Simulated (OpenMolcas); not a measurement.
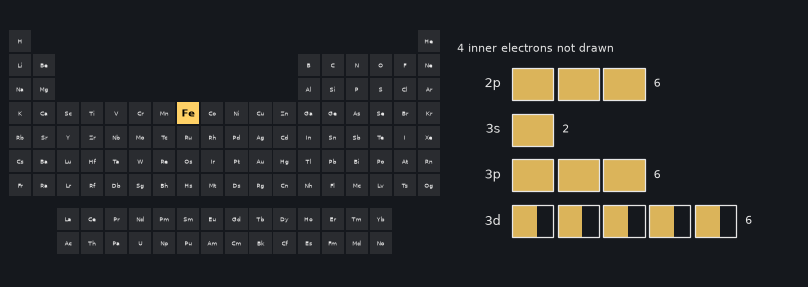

Left, the place of iron in the periodic table; right, the outer shells of the leading configuration of the lowest level: a box for each of the 2l + 1 orbitals, shaded by the share of the shell that is filled, with the electron count at the right.

# Fe²⁺: multiconfigurational calculation (part 1 of 2)

Fe²⁺, among 3 point charges of −2.5 e at 2.01 Å, trigonal planar (D3h), whose field is part of the energies. Computed at this level: state-averaged CASSCF, active space 6 electrons in the shell 3d, basis ANO-RCC-VDZP, DKH2 scalar Hamiltonian, spin-orbit coupling by RASSI with atomic mean-field integrals (OpenMolcas).

### Input file
```
&GATEWAY
Coord
1

Fe 0.0 0.0 0.0
Basis=ANO-RCC-VDZP
Group=NoSym
NoMove
AngMom=0.0 0.0 0.0
AMFI
XField
3 Angstrom 0
2.010000 0.000000 0.000000 -2.500000
-1.005000 1.740711 0.000000 -2.500000
-1.005000 -1.740711 0.000000 -2.500000
&SEWARD
&RASSCF
FileOrb=start.orb
Symmetry=1
Spin=5
nActEl=6 0 0
Inactive=9
Ras2=5
CIRoot=5 5 1
SDav=5
CIMx=300
Iter=120 100
PrWF=0.3
OrbListing=Nothing
MaxOrb=0
>>> COPY $Project.JobIph JOB001
&RASSCF
FileOrb=start.orb
Symmetry=1
Spin=3
nActEl=6 0 0
Inactive=9
Ras2=5
CIRoot=45 45 1
SDav=45
CIMx=300
Iter=120 100
PrWF=0.3
OrbListing=Nothing
MaxOrb=0
>>> COPY $Project.JobIph JOB002
&RASSCF
FileOrb=start.orb
Symmetry=1
Spin=1
nActEl=6 0 0
Inactive=9
Ras2=5
CIRoot=50 50 1
SDav=50
CIMx=300
Iter=120 100
PrWF=0.3
OrbListing=Nothing
MaxOrb=0
>>> COPY $Project.JobIph JOB003
&RASSI
NrOfJobIphs=3 5 45 50
1 2 3 4 5
1 2 3 4 5 6 7 8 9 10 11 12 13 14 15 16 17 18 19 20 21 22 23 24 25 26 27
28 29 30 31 32 33 34 35 36 37 38 39 40 41 42 43 44 45
1 2 3 4 5 6 7 8 9 10 11 12 13 14 15 16 17 18 19 20 21 22 23 24 25 26 27
28 29 30 31 32 33 34 35 36 37 38 39 40 41 42 43 44 45 46 47 48 49 50
IphNames
JOB001
JOB002
JOB003
EJob
SpinOrbit
DIPRint=1.0
SOCoupling=1000.0
Subsets=2
Property=9
'ANGMOM' 1 'ANGMOM' 2 'ANGMOM' 3 'MLTPL  1' 1 'MLTPL  1' 2 'MLTPL  1' 3
'AMFI' 1 'AMFI' 2 'AMFI' 3
SOProperty=3
'ANGMOM' 1 'ANGMOM' 2 'ANGMOM' 3
```

The file start.orb holds starting orbitals from an earlier step. A driver script formed the levels outside the program, from RASSI's spin-orbit matrix and the active-space energies, averaged over the components of each term or state.

Hardware: 1 thread of Arm Neoverse V2, 24 GiB of memory available, shared host.

Launched with:
```bash
OMP_NUM_THREADS=1 MOLCAS_MEM=1689 MOLCAS_PROJECT=a pymolcas a.inp > a.log  # once for each step of the input, in one work folder
```

### The program's output (extracts)
```
--- SEWARD ---
Basis set label: FE.ANO-RCC...5S4P2D1F.

      Electronic valence basis set:
      ------------------
      Associated Effective Charge  26.000000 au
      Associated Actual Charge     26.000000 au
      Nuclear Model: Point charge

      Shell  nPrim  nBasis  Cartesian Spherical Contaminant
         s      21       5        X
         p      15       4        X
         d      10       2                 X
         f       6       1                 X
                  Relativistic Douglas-Kroll-Hess integrals:
                    - DKH order of Hamiltonian: 2
                    - DKH order of Properties : 0
                  Atomic mean-field integrals
--- RASSCF ---
Wave function specifications:
      -----------------------------

      Number of closed shell electrons          18
      Number of electrons in active shells       6
      Max number of holes in RAS1 space          0
      Max nr of electrons in RAS3 space          0
      Number of inactive orbitals                9
      Number of active orbitals                  5
      Number of secondary orbitals              20
      Spin quantum number                      2.0
      State symmetry                             1
Orbital specifications:
      -----------------------

      Symmetry species                           1
                                                 a
      Frozen orbitals                            0
      Inactive orbitals                          9
      Active orbitals                            5
      RAS1 orbitals                              0
      RAS2 orbitals                              5
      RAS3 orbitals                              0
      Secondary orbitals                        20
      Deleted orbitals                           0
      Number of basis functions                 34
      Number of CSFs                             5
      Number of root(s) required                 5
      Iter CI   SX   CI       RASSCF       Energy    max ROT     max BLB   max BLB  Level Ln srch  Step   QN
          iter iter root      energy       change     param      element    value   shift minimum  type update
 Nr of preliminary CI iterations:   1
      Total energies have been shifted. Add                -1000.00 au
        1   1    8    0  -274.42871206    0.00E+00  -8.78E-02   10  23 1  1.94E-01*  0.27   0.00    SX    NO
        2   1    8    0  -274.48102008   -5.23E-02* -6.24E-02    9  22 1  1.44E-01*  0.43   0.00    SX    NO
        3   1    8    0  -274.49408930   -1.31E-02* -2.26E-02    8  21 1 -6.95E-02*  0.32   0.00    SX    NO
        4   1    8    0  -274.49764819   -3.56E-03* -2.29E-02    9  22 1  4.08E-02*  0.38   0.00    SX    NO
        5   1    8    0  -274.49892841   -1.28E-03* -4.98E-03    7  20 1 -2.68E-02*  0.34   0.68    QN   YES
        6   1    7    0  -274.49952264   -5.94E-04*  7.94E-03   12  15 1 -4.71E-03*  0.35   1.22    QN   YES
        7   1    6    0  -274.49961593   -9.33E-05*  4.25E-03   12  15 1 -2.17E-03*  0.35   1.54    LS   YES
        8   1    7    0  -274.49962900   -1.31E-05* -1.73E-03    8  21 1  2.87E-03*  0.35   1.01    QN   YES
        9   1    6    0  -274.49963745   -8.45E-06* -4.85E-04    8  21 1  6.31E-04*  0.35   1.30    QN   YES
       10   1    6    0  -274.49963803   -5.82E-07*  6.43E-05   10  18 1  6.33E-05   0.35   1.06    QN   YES
       11   1    5    0  -274.49963805   -1.80E-08* -2.87E-05    9  22 1 -2.24E-05   0.35   1.43    QN   YES
       12   1    4    0  -274.49963805   -2.35E-09  -3.83E-06   10  23 1  2.78E-06   0.35   1.03    QN   YES
      Convergence after 12 iterations
       13   1    4    0  -274.49963805   -2.18E-11  -3.83E-06   11  24 1 -7.42E-07   0.35   1.03    QN   YES
      Natural orbitals and occupation numbers for root  1
      sym 1:   1.000000   1.000000   2.000000   1.000000   1.000000
      Natural orbitals and occupation numbers for root  2
      sym 1:   1.000000   1.000000   1.000000   2.000000   1.000000
      Natural orbitals and occupation numbers for root  3
      sym 1:   1.000000   2.000000   1.000000   1.000000   1.000000
::    RASSCF root number  1 Total energy:  -1274.54029417
::    RASSCF root number  2 Total energy:  -1274.51422766
::    RASSCF root number  3 Total energy:  -1274.51422766
::    RASSCF root number  4 Total energy:  -1274.46472038
::    RASSCF root number  5 Total energy:  -1274.46472038
--- RASSCF ---
Wave function specifications:
      -----------------------------

      Number of closed shell electrons          18
      Number of electrons in active shells       6
      Max number of holes in RAS1 space          0
      Max nr of electrons in RAS3 space          0
      Number of inactive orbitals                9
      Number of active orbitals                  5
      Number of secondary orbitals              20
      Spin quantum number                      1.0
      State symmetry                             1
Orbital specifications:
      -----------------------

      Symmetry species                           1
                                                 a
      Frozen orbitals                            0
      Inactive orbitals                          9
      Active orbitals                            5
      RAS1 orbitals                              0
      RAS2 orbitals                              5
      RAS3 orbitals                              0
      Secondary orbitals                        20
      Deleted orbitals                           0
      Number of basis functions                 34
      Number of CSFs                            45
      Number of root(s) required                45
      Iter CI   SX   CI       RASSCF       Energy    max ROT     max BLB   max BLB  Level Ln srch  Step   QN
          iter iter root      energy       change     param      element    value   shift minimum  type update
 Nr of preliminary CI iterations:   1
      Total energies have been shifted. Add                -1000.00 au
        1   1    8    0  -274.34695929    0.00E+00   1.09E-02   10  23 1 -2.14E-02*  0.34   0.00    SX    NO
        2   1    8    0  -274.34766312   -7.04E-04*  3.95E-03    7  22 1 -2.15E-02*  0.32   0.00    SX    NO
        3   1    8    0  -274.34780201   -1.39E-04* -3.22E-03    8  20 1  8.68E-03*  0.33   0.00    SX    NO
        4   1    8    0  -274.34785195   -4.99E-05* -1.94E-03    7  22 1 -7.13E-03*  0.32   0.00    SX    NO
        5   1    7    0  -274.34787204   -2.01E-05* -7.73E-04    7  22 1  4.29E-03*  0.33   0.60    QN   YES
        6   1    6    0  -274.34788738   -1.53E-05* -1.18E-04   12  15 1 -8.81E-05   0.33   1.01    QN   YES
        7   1    5    0  -274.34788742   -4.33E-08* -9.72E-05   12  15 1 -4.39E-05   0.33   1.82    LS   YES
        8   1    5    0  -274.34788744   -1.11E-08* -1.69E-05   10  23 1  3.14E-05   0.32   1.00    QN   YES
        9   1    4    0  -274.34788744   -2.65E-09  -1.08E-05   10  23 1  6.39E-06   0.33   1.35    QN   YES
      Convergence after  9 iterations
       10   1    4    0  -274.34788744   -4.26E-10  -1.08E-05    7  22 1  3.08E-06   0.33   1.35    QN   YES
      Natural orbitals and occupation numbers for root  1
      sym 1:   0.812850   1.798400   1.287950   0.812850   1.287950
      Natural orbitals and occupation numbers for root  2
      sym 1:   0.811849   1.794474   1.290914   0.811849   1.290914
      Natural orbitals and occupation numbers for root  3
      sym 1:   1.012821   1.974360   1.000118   1.012819   0.999883
::    RASSCF root number  1 Total energy:  -1274.43093215
::    RASSCF root number  2 Total energy:  -1274.43085600
::    RASSCF root number  3 Total energy:  -1274.42830579
::    RASSCF root number  4 Total energy:  -1274.42830579
::    RASSCF root number  5 Total energy:  -1274.41999403
::    RASSCF root number  6 Total energy:  -1274.41999403
::    RASSCF root number  7 Total energy:  -1274.41724944
::    RASSCF root number  8 Total energy:  -1274.41724944
::    RASSCF root number  9 Total energy:  -1274.41419017
::    RASSCF root number 10 Total energy:  -1274.41419017
::    RASSCF root number 11 Total energy:  -1274.41287499
::    RASSCF root number 12 Total energy:  -1274.41266267
::    RASSCF root number 13 Total energy:  -1274.41266267
::    RASSCF root number 14 Total energy:  -1274.40567797
::    RASSCF root number 15 Total energy:  -1274.40567797
::    RASSCF root number 16 Total energy:  -1274.39941709
::    RASSCF root number 17 Total energy:  -1274.39443224
::    RASSCF root number 18 Total energy:  -1274.39354227
::    RASSCF root number 19 Total energy:  -1274.39354226
::    RASSCF root number 20 Total energy:  -1274.38842089
::    RASSCF root number 21 Total energy:  -1274.38823369
::    RASSCF root number 22 Total energy:  -1274.37249777
::    RASSCF root number 23 Total energy:  -1274.37073764
::    RASSCF root number 24 Total energy:  -1274.37073764
::    RASSCF root number 25 Total energy:  -1274.35654186
::    RASSCF root number 26 Total energy:  -1274.35654186
::    RASSCF root number 27 Total energy:  -1274.35381041
::    RASSCF root number 28 Total energy:  -1274.35375558
::    RASSCF root number 29 Total energy:  -1274.34999210
::    RASSCF root number 30 Total energy:  -1274.34999210
--- RASSCF ---
Wave function specifications:
      -----------------------------

      Number of closed shell electrons          18
      Number of electrons in active shells       6
      Max number of holes in RAS1 space          0
      Max nr of electrons in RAS3 space          0
      Number of inactive orbitals                9
      Number of active orbitals                  5
      Number of secondary orbitals              20
      Spin quantum number                      0.0
      State symmetry                             1
Orbital specifications:
      -----------------------

      Symmetry species                           1
                                                 a
      Frozen orbitals                            0
      Inactive orbitals                          9
      Active orbitals                            5
      RAS1 orbitals                              0
      RAS2 orbitals                              5
      RAS3 orbitals                              0
      Secondary orbitals                        20
      Deleted orbitals                           0
      Number of basis functions                 34
      Number of CSFs                            50
      Number of root(s) required                50
      Iter CI   SX   CI       RASSCF       Energy    max ROT     max BLB   max BLB  Level Ln srch  Step   QN
          iter iter root      energy       change     param      element    value   shift minimum  type update
 Nr of preliminary CI iterations:   1
      Total energies have been shifted. Add                -1000.00 au
        1   1    8    0  -274.27247567    0.00E+00   5.35E-03   13  27 1 -1.04E-02*  0.32   0.00    SX    NO
        2   1    8    0  -274.27264690   -1.71E-04* -2.20E-03    7  22 1 -1.09E-02*  0.31   0.00    SX    NO
        3   1    7    0  -274.27268262   -3.57E-05* -1.68E-03    8  20 1  4.72E-03*  0.32   0.00    SX    NO
        4   1    7    0  -274.27269625   -1.36E-05* -1.00E-03    7  22 1 -3.89E-03*  0.31   0.00    SX    NO
        5   1    7    0  -274.27270216   -5.91E-06* -4.03E-04    7  22 1  2.45E-03*  0.31   0.60    LS   YES
        6   1    6    0  -274.27270710   -4.94E-06* -1.17E-04    7  22 1 -1.03E-04*  0.31   1.00    QN   YES
        7   1    6    0  -274.27270715   -5.14E-08* -8.60E-05   11  15 1 -4.12E-05   0.31   1.73    LS   YES
        8   1    5    0  -274.27270716   -1.12E-08* -1.56E-05    7  22 1  2.10E-05   0.31   1.00    QN   YES
        9   1    4    0  -274.27270716   -1.44E-09  -1.34E-05    7  22 1  7.80E-06   0.31   1.67    QN   YES
      Convergence after  9 iterations
       10   1    4    0  -274.27270716   -3.38E-10  -1.34E-05    9  21 1 -1.48E-06   0.31   1.67    QN   YES
      Natural orbitals and occupation numbers for root  1
      sym 1:   0.999977   1.999978   1.000034   0.999977   1.000034
      Natural orbitals and occupation numbers for root  2
      sym 1:   1.000001   1.999999   1.000000   1.000000   1.000000
      Natural orbitals and occupation numbers for root  3
      sym 1:   0.862632   1.766274   1.254231   0.862632   1.254231
::    RASSCF root number  1 Total energy:  -1274.38743629
::    RASSCF root number  2 Total energy:  -1274.38743365
::    RASSCF root number  3 Total energy:  -1274.37401512
::    RASSCF root number  4 Total energy:  -1274.37096453
::    RASSCF root number  5 Total energy:  -1274.37096453
::    RASSCF root number  6 Total energy:  -1274.36739725
::    RASSCF root number  7 Total energy:  -1274.36739725
::    RASSCF root number  8 Total energy:  -1274.36381701
::    RASSCF root number  9 Total energy:  -1274.36381701
::    RASSCF root number 10 Total energy:  -1274.35669802
::    RASSCF root number 11 Total energy:  -1274.35639784
::    RASSCF root number 12 Total energy:  -1274.35466698
::    RASSCF root number 13 Total energy:  -1274.35466698
::    RASSCF root number 14 Total energy:  -1274.35258262
::    RASSCF root number 15 Total energy:  -1274.35238927
::    RASSCF root number 16 Total energy:  -1274.34558139
::    RASSCF root number 17 Total energy:  -1274.34213408
::    RASSCF root number 18 Total energy:  -1274.34213408
::    RASSCF root number 19 Total energy:  -1274.34162963
::    RASSCF root number 20 Total energy:  -1274.34162963
::    RASSCF root number 21 Total energy:  -1274.33674477
::    RASSCF root number 22 Total energy:  -1274.33674477
::    RASSCF root number 23 Total energy:  -1274.33085664
::    RASSCF root number 24 Total energy:  -1274.33085664
::    RASSCF root number 25 Total energy:  -1274.32758211
::    RASSCF root number 26 Total energy:  -1274.31295677
::    RASSCF root number 27 Total energy:  -1274.31292388
::    RASSCF root number 28 Total energy:  -1274.30325304
::    RASSCF root number 29 Total energy:  -1274.30325304
::    RASSCF root number 30 Total energy:  -1274.27008062
```

(Continued in part 2.) Outcome of the run: converged.

The OpenMolcas run behind this took 21 s (wall time) on one thread of Arm Neoverse V2. The machine was shared with other jobs.
